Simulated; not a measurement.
# Quasiparticle gap of Cs3Bi2Br9 (P-3m1)

How far does one-shot GW move the HSE06 gap of Cs3Bi2Br9 (P-3m1)?

Main program and level: unnamed code; HSE06, then G0W0 on it, plane waves, PAW.

**Experimental background.**

- Gap 2.5 eV: indirect gap from Tauc plot; UV-vis diffuse reflectance, Tauc plot; powder (antisolvent-crystallized powder) (“Cs3Bi2Br9/g-C3N4 Direct Z-Scheme Heterojunction for Enhanced Photocatalytic Reduction of CO2 to CO”, 2023, pmc:10601477).

- Gap 2.6 eV: direct gap from Tauc plot; UV-vis diffuse reflectance, Tauc plot; powder (antisolvent-crystallized powder) (“Cs3Bi2Br9/g-C3N4 Direct Z-Scheme Heterojunction for Enhanced Photocatalytic Reduction of CO2 to CO”, 2023, pmc:10601477).

Most raw output is cut from this account.

In doubt: masses and optical values from hybrid runs of this build are listed as unsure (step 3), which bears on the screening that GW takes from such a start.

### Step 1. Set-up

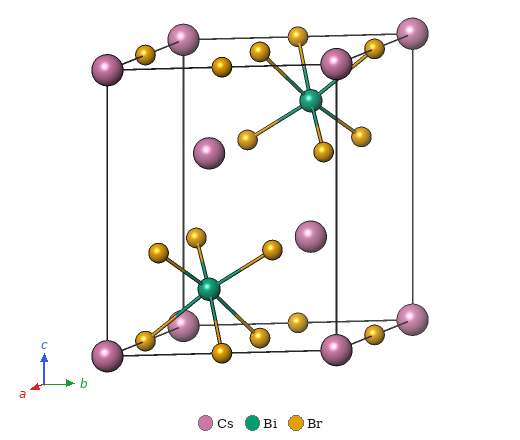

Start, viewed slightly off an axis; caesium pink, bismuth teal, bromine orange. Some periodic images of atoms are drawn too.

The cell and positions come from the Crystallography Open Database and are kept as given unless a step says otherwise. Spin-orbit coupling is left out unless a step names it. The default PAW set here is soft_2. Its files were made with PBE.

### Step 2. HSE06 levels on the mesh and at the corners of the zone

HSE06 mixes in a quarter of exact exchange at short range. Exchange couples all pairs of k points, which makes a full band path dear, so levels are read on the mesh and at chosen points.

This step: DFT, HSE06, plane waves, PAW.

File input.yaml:

```yaml
crystal:
  lattice:
    - [7.972, 0.0, 0.0]
    - [-3.986, 6.903954519, 0.0]
    - [0.0, 0.0, 9.867]
  atoms:
    - { symbol: Cs, position: [0.6666666667, 0.3333333333, 0.6669] }
    - { symbol: Cs, position: [0.3333333333, 0.6666666667, 0.3331] }
    - { symbol: Cs, position: [0.0, 0.0, 0.0] }
    - { symbol: Bi, position: [0.6666666667, 0.3333333333, 0.1918] }
    - { symbol: Bi, position: [0.3333333333, 0.6666666667, 0.8082] }
    - { symbol: Br, position: [0.5, 0.5, 0.0] }
    - { symbol: Br, position: [0.5, 0.0, 0.0] }
    - { symbol: Br, position: [0.0, 0.5, 0.0] }
    - { symbol: Br, position: [0.3353, 0.16765, 0.3394] }
    - { symbol: Br, position: [0.83235, 0.16765, 0.3394] }
    - { symbol: Br, position: [0.83235, 0.6647, 0.3394] }
    - { symbol: Br, position: [0.16765, 0.3353, 0.6606] }
    - { symbol: Br, position: [0.16765, 0.83235, 0.6606] }
    - { symbol: Br, position: [0.6647, 0.83235, 0.6606] }
kpoints:
  mp_grid: { grid: [3, 3, 2] }
  band_path:
    path:
      - [0.0, 0.0, 0.0]
      - [0.5, 0.0, 0.0]
      - [0.33333333, 0.33333333, 0.0]
      - [0.0, 0.0, 0.5]
      - [0.5, 0.0, 0.5]
      - [0.33333333, 0.33333333, 0.5]
      - [0.066666666, 0.066666666, 0.0]
    npoints: 1
hamiltonian:
  xc: hse06
scf:
  occupations: { method: fixed }
  n_extra_bands: 8
output:
  eigenvalues: true
  write_density: true
  write_potential: true
  elf: true
  volumetric_format: npy
```

Run with:

```
> dft run input.yaml --threads 2 --pin off --max-ram 92160MiB --backend cuda --events-out ev --progress --plain --runs-dir out --devices 1 --max-vram 13GiB  # rebuilt from the run's record
```

Elapsed: 69 s, on 1 × NVIDIA H100 80GB HBM3 (shared by 6 runs) with 2 threads of AMD EPYC 7R13 (Zen 3), shared host; peak memory 1.8 GiB.

This step gave:

```yaml
gap: 3.232 eV
valence_top_at: k = (0.067, 0.067, 0.000)
conduction_bottom_at: Γ
least_direct_gap: 3.236 eV
exact_exchange_fraction: 0.25
```

The gap is indirect, with the least direct gap 0.003 eV higher.

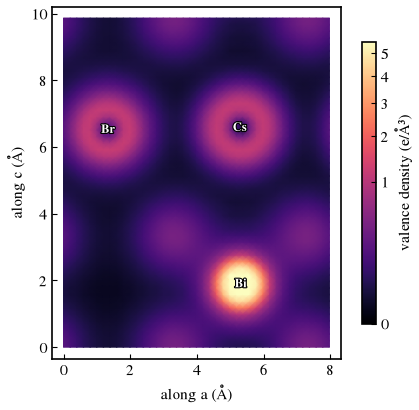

Valence density in the ac plane at fractional y = 0.333, with atoms of Cs and Bi and Br within 0.2 Å of it. It is the smooth field of the valence electrons, not physical close to the nuclei. The colour scale is stretched toward low values.

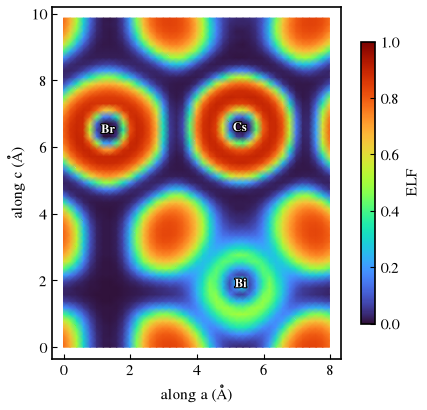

ELF in the ac plane at fractional y = 0.333, with atoms of Cs and Bi and Br within 0.2 Å of it. It is the smooth field of the valence electrons, not physical close to the nuclei.

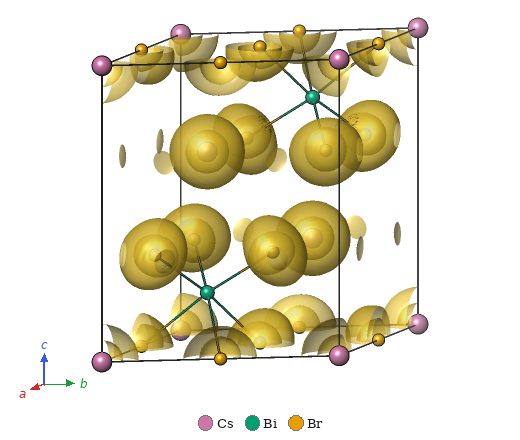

Surface of ELF = 0.83.

### Step 3. One-shot GW

G0W0 replaces the xc potential by the self-energy, built once from these orbitals. Only a window of levels is corrected, while the sums run over the empty bands that the input names.

This step: G0W0 on HSE06, plane waves, PAW.

input.yaml, the sections that differ from step 2:

```yaml
kpoints:
  mp_grid: { grid: [3, 3, 2] }
scf:
  occupations: { method: fixed }
gw:
  n_empty_bands: 1052
  ecut_chi: 90.0
  qp_bands: [v4, c4]
  qp_kpoints: band_edges
  screening: { model: contour_deformation }
# crystal, hamiltonian: as in step 2
# output: removed
```

The job ended after 4.2 min (1 × NVIDIA H100 80GB HBM3 (shared by 6 runs) with 2 threads; peak memory 4.5 GiB).

Numbers from this step:

```
bands summed                                 : 1112
RPA ε∞ on this mesh (eigenvalues)            : 3.201, 3.201, 3.210
plane waves in the screening matrix          : 1059
q-points in the mesh                         : 18
G0W0 gap on the mesh                         : 4.176 eV
k of the valence top                         : 0, 0, 0
k of the conduction bottom                   : 0, 0, 0
starting gap on the mesh                     : 3.236 eV
Z at the valence top                         : 0.8064
Z at the conduction bottom                   : 0.8278
least direct G0W0 gap on the computed points : 4.176 eV
```

The gap on the mesh goes from 3.24 eV to 4.18 eV, a correction of +0.94 eV. Between the two edge states, bare exchange in place of the xc potential would open the gap by 4.99 eV, and correlation takes back 4.05 eV.

Limits: finite bands, cutoff and mesh; no spin-orbit coupling. v1 is the top filled band, c1 the lowest empty one. The levels before and after the correction (eV, zero at the valence-band top of each column):

|  | conduction bottom | valence top |
| --- | --- | --- |
| HSE06 | 3.24 | 0.00 |
| G0W0 | 4.18 | 0.00 |

|  | level | occupation | energy (eV) |
| --- | --- | --- | --- |
| HSE06 | Γ v4-v3 | 2 | -1.064 |
| HSE06 | Γ v2 | 2 | -1.036 |
| HSE06 | Γ v1 | 2 | 0.000 |
| HSE06 | Γ c1 | 0 | 3.236 |
| HSE06 | Γ c2-c3 | 0 | 3.962 |
| HSE06 | Γ c4 | 0 | 5.133 |
| G0W0 | Γ v4-v3 | 2 | -1.253 |
| G0W0 | Γ v2 | 2 | -1.240 |
| G0W0 | Γ v1 | 2 | 0.000 |
| G0W0 | Γ c1 | 0 | 4.176 |
| G0W0 | Γ c2-c3 | 0 | 4.981 |
| G0W0 | Γ c4 | 0 | 5.809 |

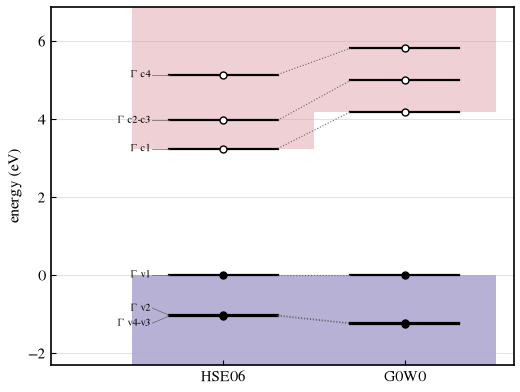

Levels before and after the correction. Shaded: valence and conduction bands. Filled marks are occupied levels, open marks empty ones.

Mean over the mesh in bins of 0.25 1/Å. The static inverse dielectric function, diagonal by length of q+G:

| length of q+G (Å⁻¹) | static inverse dielectric function, diagonal |
| --- | --- |
| 0.31 | 0.344 |
| 0.54 | 0.398 |
| 0.79 | 0.459 |
| 1.03 | 0.522 |
| 1.26 | 0.581 |
| 1.50 | 0.635 |
| 1.75 | 0.691 |
| 2.02 | 0.744 |
| 2.26 | 0.787 |
| 2.50 | 0.820 |
| 2.74 | 0.847 |
| 2.99 | 0.871 |
| 3.25 | 0.891 |
| 3.50 | 0.909 |
| 3.75 | 0.926 |
| 4.00 | 0.940 |
| 4.25 | 0.952 |
| 4.50 | 0.963 |
| 4.74 | 0.971 |

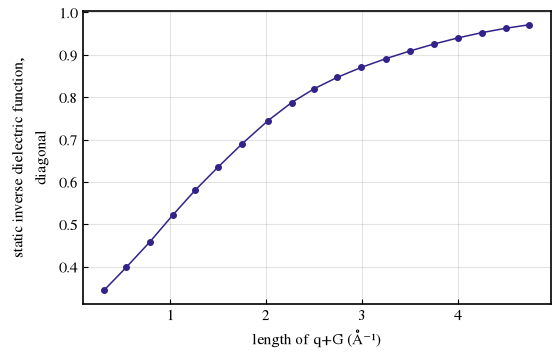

Static inverse dielectric function, diagonal, plotted against length of q+G.

The parts of the quasiparticle energy at the two band edges (eV; QP = start + Σx + Σc − Vxc):

| run | edge | start | Σx | Σc | Vxc | Z | QP |
| --- | --- | --- | --- | --- | --- | --- | --- |
| G0W0 | valence top | 2.47 | -18.83 | 1.12 | -17.30 | 0.81 | 2.06 |
| G0W0 | conduction bottom | 5.71 | -9.36 | -2.93 | -12.82 | 0.83 | 6.24 |

For a hybrid start, Vxc holds its share of exact exchange.

### Step 4. Outcome

```yaml
hse06_gap: 3.23 eV, indirect (only 3 meV under the direct gap)
g0w0_gap_on_the_mesh: 4.18 eV, from k = Γ to k = Γ
gw_settings: 3×3×2 mesh, 1052 empty bands, screening to 90 eV
known_limits: not at the basis limit; no spin-orbit coupling
```

What this shows: The correction moves the gap on the mesh from 3.24 eV to 4.18 eV (+0.94 eV): the valence edge shifts by −0.41 eV and the conduction edge by +0.53 eV on the run's own scale. Z is 0.81 and 0.83 at the edges, as usual for well-defined quasiparticles. The GW step took 4.2 min, about 3.7 times the 69 s of the HSE06 step. Bands and cutoff are finite, so the gap is not at the basis limit. The miss can reach some tenths of an eV and take either sign; the mesh is an error of its own. Against experiment, by G0W0@HSE06: the gap of 4.17 eV lies +1.67 eV from the measured 2.5 eV (indirect, 2023); the direct gap of 4.18 eV lies +1.58 eV from the measured 2.6 eV (direct, 2023). An exciton line or allowed optical edge lies below the quasiparticle gap by the binding energy; a forbidden edge can push the onset above it. The calculation has static nuclei and no excitons; a measured gap holds zero-point and thermal motion, which mostly lowers it. A miss this large is more than these effects usually give: tightly bound excitons can cover part of it, absorption edges can read low, one-shot GW can overshoot, and the runs shown don't tell these apart. Where an edge is built on 6p states of lead, bismuth or thallium, scalar-relativistic gaps usually stand too wide, by a few tenths to over one eV. The many-body steps are scalar-relativistic: spin-orbit coupling is not in them.

[Paths, hosts, dates, memory and timing lines, banners, echoed tables and standing remarks are left out of the program output.]

[Logs are printed without paths, hosts, clocks, repeated set-up lines and the standing remarks that a program may print on its own settings, such as how far it seeks lower states.]

[Runs of the session that timed out or met a known fault of the program may be left out.]

[Cells called generated may have been cut or substituted from an entry of the Crystallography Open Database or the Materials Project.]

[Hosts, paths, dates, database ids (printed as entryN), source tags and the programs' standing remarks are cut or masked in the printed files.]
